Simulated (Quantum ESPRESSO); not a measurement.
**FeNi: 7 runs along one coordinate**

System: FeNi (P4/mmm, 2 atoms in the cell).
Method: Kohn-Sham DFT of a periodic cell, PBEsol, GBRV 1.5 PBEsol, spin-polarised (Quantum ESPRESSO 7.5).

The 7 runs differ only in the geometry, by an even scaling of the cell at fixed fractional positions. The structure derives from an entry of the Crystallography Open Database.

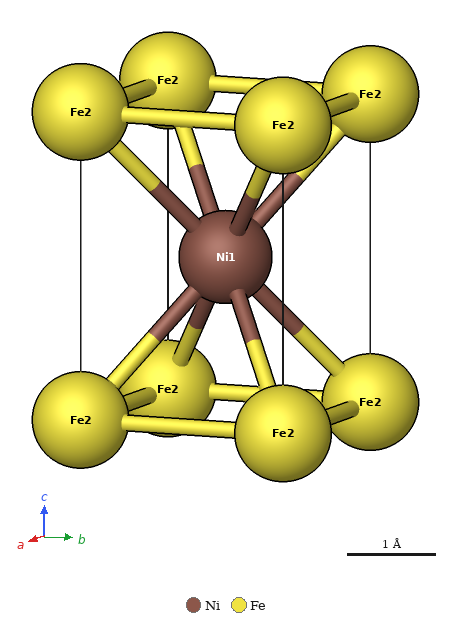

Figure 1. The structure of run 4 (ball-and-stick view of the cell of the calculation, seen slightly off an axis; atoms are numbered from 1 in the order of the input). An atom can appear more than once, as a periodic image.

**Input of run 4**
```
&CONTROL
  calculation = 'scf'
  prefix = 'pwscf'
  outdir = './tmp'
  pseudo_dir = './pseudo'
  tstress = .true.
  disk_io = 'nowf'
/
&SYSTEM
  ibrav = 0
  nat = 2
  ntyp = 2
  ecutwfc = 56
  ecutrho = 448
  nbnd = 28
  occupations = 'smearing'
  smearing = 'fd'
  degauss = 0.00367493
  nspin = 2
  starting_magnetization(1) = 0.0556
  starting_magnetization(2) = 0.1875
/
&ELECTRONS
  conv_thr = 4d-10
  electron_maxstep = 120
  mixing_beta = 0.3
/
ATOMIC_SPECIES
Ni    58.6934 ni_pbesol_v1.4.uspp.F.UPF
Fe    55.8450 fe_pbesol_v1.5.uspp.F.UPF
CELL_PARAMETERS angstrom
   2.5330000000    0.0000000000    0.0000000000
   0.0000000000    2.5330000000    0.0000000000
   0.0000000000    0.0000000000    3.5820000000
ATOMIC_POSITIONS crystal
Ni     0.5000000000    0.5000000000    0.5000000000
Fe     0.0000000000    0.0000000000    0.0000000000
K_POINTS automatic
10 10 8 0 0 0
```

Command:
```bash
OMP_NUM_THREADS=1 mpirun -n 2 pw.x -nk 2 -in pw.in > pw.out
```

Run 5 differs from it as follows:
```diff
-   2.5330000000    0.0000000000    0.0000000000
-   0.0000000000    2.5330000000    0.0000000000
-   0.0000000000    0.0000000000    3.5820000000
+   2.5497753233    0.0000000000    0.0000000000
+   0.0000000000    2.5497753233    0.0000000000
+   0.0000000000    0.0000000000    3.6057225456
```

**Results, with one run withheld**

```csv
run,volume per atom (Å³),"free energy per atom, from the lowest run given (meV)",pressure (GPa)
1,10.802,0.00,0.36
2,11.032,2.52,−4.06
3,11.261,10.97,−7.92
4,11.491,24.62,−11.28
5,11.721,?,?
6,11.951,64.92,−16.81
7,12.181,90.59,−19.16
```

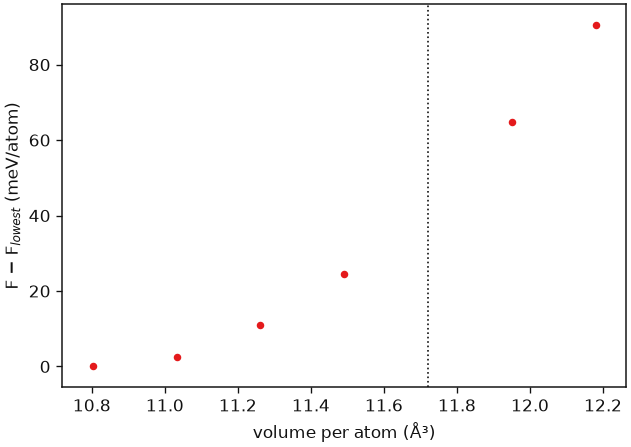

Figure 2. Free energy per atom of the runs given; the dotted line marks run 5.

Fit the runs given and predict run 5.

A cubic polynomial in V^(−2/3) (the Birch–Murnaghan form), fitted to the 6 runs given, misses them by at most 0.02 meV per atom. With x = V^(−2/3) − 0.19701 Å⁻², it reads F = 20.892 − 5641.8 x + 3.7163e+05 x² + 1.1491e+06 x³ (meV per atom). At run 5 it gives 42.78 meV per atom, and the run itself gives 42.78. The slope of the fit gives a pressure −dF/dV of −14.11 GPa there, and the run prints −14.23 GPa. The two needn't agree exactly: the fit is approximate, and the printed stress is taken on a finite basis. The fit has its minimum at 10.825 Å³ per atom, where V d²F/dV² gives 218 GPa. Cell shape and fractional positions are held, so this is the stiffness under even scaling; the relaxed bulk modulus wasn't computed.

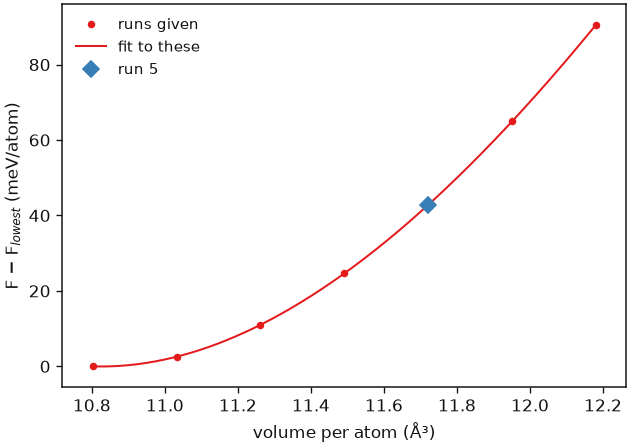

Figure 3. The fit and the withheld run.

**Some lines of the output (run 5)**
```
[...]
     total energy              =    -593.28927628 Ry
     total energy              =    -593.28926922 Ry
     total energy              =    -593.28878151 Ry
     total energy              =    -593.28937107 Ry
     total energy              =    -593.28940519 Ry
     total energy              =    -593.28940911 Ry
     total energy              =    -593.28941018 Ry
     total energy              =    -593.28941021 Ry
     total energy              =    -593.28941022 Ry
     the Fermi energy is    16.9313 ev
!    total energy              =    -593.28941023 Ry
     The total energy is F=E-TS. E is the sum of the following terms:
     Computing stress (Cartesian axis) and pressure
          total   stress  (Ry/bohr**3)                   (kbar)     P=     -142.28
```

Run times: 7 timed runs behind this (PBEsol single point; inputs of 2 atoms) took 28 to 34 s of wall time each (median 32 s), on 2 MPI ranks of AMD EPYC 9R45 (Zen 5). The hosts were shared, so the times are rough.
